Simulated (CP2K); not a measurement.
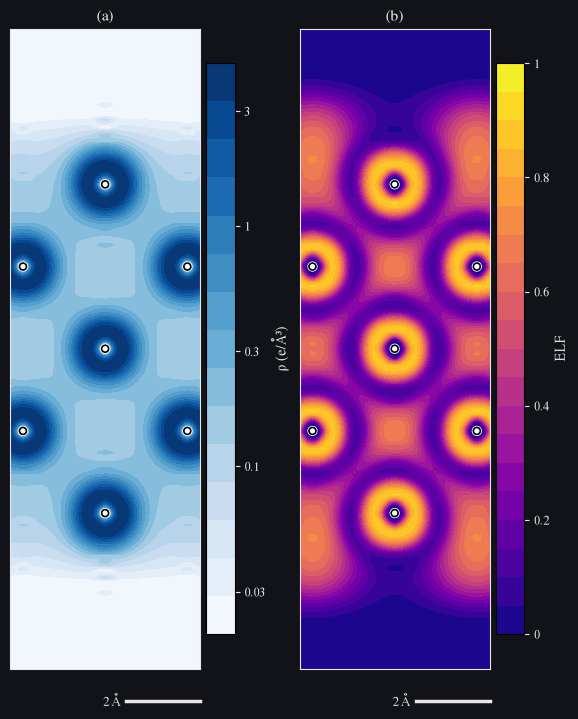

Figure. Hf (slab). (a) valence charge density (pseudo); (b) ELF on the (11̄0) plane of the calculation cell, a cut from vacuum to vacuum. Circles mark the nuclei in the plane (Hf).

Not relaxed (largest force 1.0 eV/Å).

Computed with Kohn-Sham DFT of a periodic cell, PBE, GTH-PBE with UZH-TZVP basis (CP2K).

```yaml
crystal:
  lattice:
    - [3.13955, 0.00000, 0.00000]
    - [0.00000, 3.13955, 0.00000]
    - [0.00000, 0.00000, 23.88000]
  atoms:
    - { symbol: Hf, position: [0.50000, 0.50000, 0.31407] }
    - { symbol: Hf, position: [0.00000, 0.00000, 0.40704] }
    - { symbol: Hf, position: [0.50000, 0.50000, 0.50000] }
    - { symbol: Hf, position: [0.00000, 0.00000, 0.59296] }
    - { symbol: Hf, position: [0.50000, 0.50000, 0.68593] }
```

Q: Read the bonding off the picture.

A: The section cuts through Hf sites.
Hf–Hf (3.14 Å): ρ is about 0.19 e/Å³ halfway; the ELF is about 0.30 at the midpoint; no localised pair shows between them.
The density dies away to nearly zero in the vacuum.
The features right at Hf lie inside the core regions, where the map follows smoothed inner orbitals and isn't to be read closely.

Run time: the CP2K run behind this took 77 s of wall time on 2 MPI ranks of Arm Neoverse V2. The command was `OMP_NUM_THREADS=1 mpirun -n 2 cp2k.psmp -i hf_workfunction.inp -o hf_workfunction.out`. The host was shared with other jobs.
